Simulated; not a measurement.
## Single-point calculation, with input and output: CdPt

CdPt (2 atoms in the cell), computed with DFT, r2SCAN, plane waves, PAW, spin-orbit coupling.

The structure derives from a Materials Project entry.

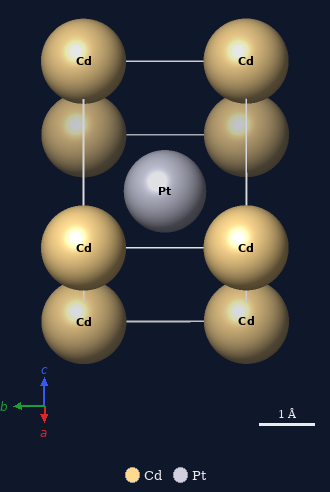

*The structure (spheres-only view of the cell of the calculation, seen at an oblique angle). An atom can appear more than once, as a periodic image.*

## The input
```yaml
crystal:
  lattice:
    - [2.9854569163, 0.0, 0.0]
    - [0.0, 2.9854569163, 0.0]
    - [0.0, 0.0, 3.8460541645]
  atoms:
    - { symbol: Cd, position: [0.0, 0.0, 0.0] }
    - { symbol: Pt, position: [0.5, 0.5, 0.5] }
basis:
  ecutwfc: 500
  ecutrho_ratio: 4
kpoints:
  mp_grid: { grid: [8, 8, 8], shift: [0.5, 0.5, 0.5] }
hamiltonian:
  xc: r2scan
scf:
  occupations: { method: gaussian, width: 0.05 }
  lower_state_search: standard
output:
  forces: true
  stress: true
magnetization:
  noncollinear: true
  spin_orbit: true
accuracy: low
```

Launched with:
```bash
dft run input.yaml --threads 4 --pin off --max-ram 9216MiB --backend cpu --events-out ev --progress --plain --runs-dir out
```

## The program's output
```
settings of this run that can trade accuracy for cost: accuracy: low. Do not mix this run's numbers with those of runs without the same settings; the input reference describes each key
Engine: dft, x86_64-unknown-linux-gnu
Pseudopotentials: kind: paw_fr
Pseudopotential: Cd, paw_fr, valence charge 20, recommended cutoff 500 eV (meta_gga), Cd.paw#standard-fr
Pseudopotential: Pt, paw_fr, valence charge 18, recommended cutoff 500 eV (meta_gga), Pt.paw#standard-fr
Functional definition: r2SCAN
  parameter k0 = 0.174
  parameter k1 = 0.065
  parameter a1 = 4.9479
  exchange = r2scan_x(k0 = k0, k1 = k1, a1 = a1)
  correlation = r2scan_c
non-collinear run that drives no moment, with spin-orbit: no starting moment large enough to seed its density (crystal.atoms[].spin), no starting occupations that ask for one, no magnetisation constraint and no magnetic field, so the semilocal B_xc is pinned to zero
Crystal: 2 atoms, lattice volume = 34.280 Å³
Basis set: ecut = 500 eV, 863 PW (Γ), exchange–correlation on 72×72×90 points (27 copies of the dense FFT grid, shifted against one another)
Bands: 46, of which v1, the nominal top of the filled ones, is band 38 counted from 1 (37 counted from 0)
Symmetry: 16 space group operations + 16 with time reversal
Magnetic group: BNS 123.340 (UNI 1000), of the structure as read, at distance tolerance 3.2e-5 Å
k-points: 40 of 512
Projection manifold: j_resolved (fully-relativistic pseudo-atomic orbitals)
Non-local potential: Cd, projectors of the file, l = 0: 3, l = 1: 4, l = 2: 4, l = 3: 2
Non-local potential: Pt, projectors of the file, l = 0: 3, l = 1: 4, l = 2: 4, l = 3: 2
PAW form: soft (Blöchl's): semilocal exchange-correlation on the pseudo side does not see the compensation charge
PAW frozen core: Cd, regenerated for the run's functional (the file was generated under x = pbe(κ = 0.804, μ = 0.2195149727645171), c = pbe(β = 0.06672455060314922))
PAW frozen core: Pt, regenerated for the run's functional (the file was generated under x = pbe(κ = 0.804, μ = 0.2195149727645171), c = pbe(β = 0.06672455060314922))
PAW one-centre angular grid: Cd, 590 points (default); XC on 224 Gauss nodes
PAW one-centre angular grid: Pt, 590 points (default); XC on 160 Gauss nodes
Initial density: superposition of atomic densities (chi_scale 0.1, normalization cell, long waves kept (reshape's long-wave potential 0.00 eV rms))
Initial wavefunctions: pseudopotential atomic-orbital guess
Functional: x = r2scan, c = r2scan; τ floored in thin density (d = 2e-4 eV/Å³)
SCF iter   1: F=-20769.306298 eV  HF=-20773.791425 eV  |F-HF|=4.49e0  |Δ(HF+E_count)|=         —  Δρ=1.06e-1  dr2=5.29e0  dr2_τ=5.75e-2  dr2_m=0.00e0 (ungated)  ethr=3.10e-3  |M|=0.00e0 ∫|m|=0.00e0 μB  |m|>n=0.0e0 m-floor=0.0e0 τ_xc=0.0e0  β_m=0.30  ⟨swp⟩=7.4  Hψ=4157  notcnv=0  defer=2
preconditioner: auto → none  [insulator: Δε(μ)=0.121 eV  Ē_g=12.696 eV  σ=0.050 eV  W_gap=0.91  n_scr=14 (ndim 8)  ℏωp=29.7 eV  f_vac=0.000  D(μ)=0.33/eV (n_scr^D=0)  ε∞_Penn≈6.5]
SCF iter   2: F=-20772.614727 eV  HF=-20772.736467 eV  |F-HF|=1.22e-1  |Δ(HF+E_count)|=    1.05e0  Δρ=2.31e-2  dr2=2.31e-1  dr2_τ=6.96e-2  dr2_m=0.00e0 (ungated)  ethr=3.10e-3  |M|=0.00e0 ∫|m|=0.00e0 μB  |m|>n=0.0e0 m-floor=0.0e0 τ_xc=0.0e0  β_m=0.28  ⟨swp⟩=3.0  Hψ=2030  notcnv=0  defer=120
SCF iter   3: F=-20772.747875 eV  HF=-20772.723411 eV  |F-HF|=2.45e-2  |Δ(HF+E_count)|=   1.31e-2  Δρ=1.45e-2  dr2=3.19e-2  dr2_τ=1.23e-3  dr2_m=0.00e0 (ungated)  ethr=6.09e-4  |M|=0.00e0 ∫|m|=0.00e0 μB  |m|>n=0.0e0 m-floor=0.0e0 τ_xc=0.0e0  β_m=0.60  ⟨swp⟩=2.0  Hψ=1378  notcnv=0  defer=120
SCF iter   4: F=-20772.751702 eV  HF=-20772.752517 eV  |F-HF|=8.15e-4  |Δ(HF+E_count)|=   2.91e-2  Δρ=2.97e-3  dr2=1.60e-3  dr2_τ=4.75e-5  dr2_m=0.00e0 (ungated)  ethr=8.40e-5  |M|=0.00e0 ∫|m|=0.00e0 μB  |m|>n=0.0e0 m-floor=0.0e0 τ_xc=0.0e0  β_m=0.56  ⟨swp⟩=2.5  Hψ=1721  notcnv=0  defer=114
SCF iter   5: F=-20772.752279 eV  HF=-20772.752272 eV  |F-HF|=7.27e-6  |Δ(HF+E_count)|=   2.45e-4  Δρ=1.07e-3  dr2=1.49e-4  dr2_τ=5.21e-6  dr2_m=0.00e0 (ungated)  ethr=4.21e-6  |M|=0.00e0 ∫|m|=0.00e0 μB  |m|>n=0.0e0 m-floor=0.0e0 τ_xc=0.0e0  β_m=0.68  ⟨swp⟩=2.4  Hψ=1756  notcnv=0  defer=114
SCF iter   6: F=-20772.752306 eV  HF=-20772.752313 eV  |F-HF|=6.79e-6  |Δ(HF+E_count)|=   4.05e-5  Δρ=2.08e-4  dr2=1.15e-5  dr2_τ=9.30e-7  dr2_m=0.00e0 (ungated)  ethr=3.92e-7  |M|=0.00e0 ∫|m|=0.00e0 μB  |m|>n=0.0e0 m-floor=0.0e0 τ_xc=0.0e0  β_m=0.63  ⟨swp⟩=2.0  Hψ=1713  notcnv=0  defer=114
SCF iter   7: F=-20772.752296 eV  HF=-20772.752296 eV  |F-HF|=5.73e-7  |Δ(HF+E_count)|=   1.67e-5  Δρ=5.24e-5  dr2=3.94e-7  dr2_τ=1.14e-8  dr2_m=0.00e0 (ungated)  ethr=3.03e-8  |M|=0.00e0 ∫|m|=0.00e0 μB  |m|>n=0.0e0 m-floor=0.0e0 τ_xc=0.0e0  β_m=0.81  ⟨swp⟩=2.5  Hψ=1626  notcnv=0  defer=114
SCF iter   8: F=-20772.752297 eV  HF=-20772.752297 eV  |F-HF|=2.71e-9  |Δ(HF+E_count)|=   7.12e-7  Δρ=6.81e-6  dr2=1.57e-8  dr2_τ=2.74e-10  dr2_m=0.00e0 (ungated)  ethr=2.63e-10  |M|=0.00e0 ∫|m|=0.00e0 μB  |m|>n=0.0e0 m-floor=0.0e0 τ_xc=0.0e0  ⟨swp⟩=4.0  Hψ=2957  notcnv=0
SCF 1 converged in 8 iterations: F = -20772.752297 eV  dr2 = 1.57e-8
  greatest PAW one-centre occupation: 1.001 electrons in one spin orbital (limit 2), on the Cd atom at site 0 (counted from 0), in its partial waves of l = 0
```

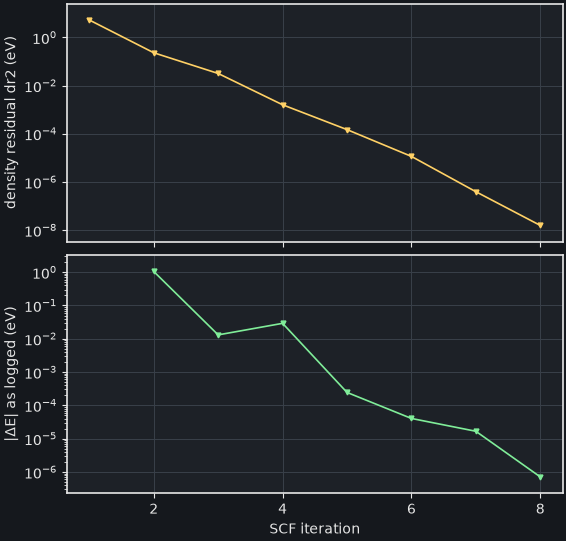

*Convergence of the self-consistent field: density residual dr2 and size of the energy change against the SCF iteration.*

The residual falls at every step.

```
SCF converged after 8 iterations
Magnetization: |M| = 0.0000 μB,  M = (+0.0000, +0.0000, +0.0000) μB
Absolute magnetization: 0.0000 μB (∫|m|)
  site 0: m = (+0.0000, +0.0000, +0.0000) μB, |m| = 0.0000 μB  (R = 1.18 Å)
  site 1: m = (+0.0000, +0.0000, +0.0000) μB, |m| = 0.0000 μB  (R = 1.18 Å)
Free energy (F): -20772.752297 eV
Harris-Foulkes:  -20772.752297 eV  (|F-HF|=2.71e-9)
Internal energy: -20772.752122 eV  (E = F + TS)
E sigma→0 (E₀):  -20772.752209 eV
Entropy (-TS):   -0.000175 eV (-0.087 meV/atom)
Fermi energy:    18.997976 eV
--- Per-component energies (eV) ---
  E_band       = -534.856192
  E_kinetic    = 1145.140327
  E_local      = -4186.428090  (includes V_loc(G=0)·N_el)
  E_nonlocal   = 222.313289
  E_hartree    = 1840.858271
  E_xc         = -420.002528
  E_vxc        = -585.834294  (∫ρ·V_xc dr)
  E_paw        = -13542.542753  (= ΣΔE_a)
  E_vpaw       = -850.901899  (= ΣTr[D̂ρ^β])
  E_aug_tail   = 0.000156  (compensation charges beyond the density's cutoff)
  E_vtau       = 39.133005  (kinetic-family band-sum trace: ∫τ·v_τ [+ j·A + Jᵃ·Aᵃ] dr)
  E_ewald      = -5831.276950
  E_core_change = -0.813845  (= ΣΔE_core)
  E_smearing   = -0.000175  (= −TS)
  E_closure    = -0.000000  (closes the sum)
  Σ components = -20772.752297   (vs F -20772.752297, Δ=0.00e0)
--- Forces (eV/Å), atoms counted from 1 ---
  atom   1  Cd    -0.00000000    -0.00000000     0.00000000
  atom   2  Pt     0.00000000     0.00000000     0.00000000
  max |Σ_I F_I| component: 2.84e-29 eV/Å
--- Stress (GPa, compression-positive) ---
       -1.068720       0.000000       0.000000
        0.000000      -1.068720       0.000000
        0.000000       0.000000      -2.419968
  P = ⅓ Tr σ = -1.5191 GPa (-15.191 kbar)
settings of this run that can trade accuracy for cost: accuracy: low. Do not mix this run's numbers with those of runs without the same settings; the input reference describes each key
```

## Results in brief

| quantity | value |
| --- | --- |
| outcome | converged |
| space group (tolerance 0.01 Å) | P4/mmm (123) |
| electrons treated | 38 |
| free energy | −20772.7523 eV |
| Fermi energy | 18.998 eV |
| net moment of the cell | 0.00 μB |
| integrated absolute moment | 0.00 μB |
| pressure | −1.52 GPa |
| largest force (length of the vector) | under 0.001 eV/Å |
| hardware | 4 threads of Intel Xeon (Granite Rapids), 32 GiB of memory available, shared host |
| wall time | 4.3 s (CPU time 15 s) |
| peak memory | 0.63 GiB |

## Remarks

Settings chosen away from the usual ones: kpoints.mp_grid.shift = [0.5, 0.5, 0.5], accuracy = "low", scf.lower_state_search = "standard". These settings are looser than, or depart from, a standard set-up, so the numbers are not reference values for this system. The input asks for low accuracy.
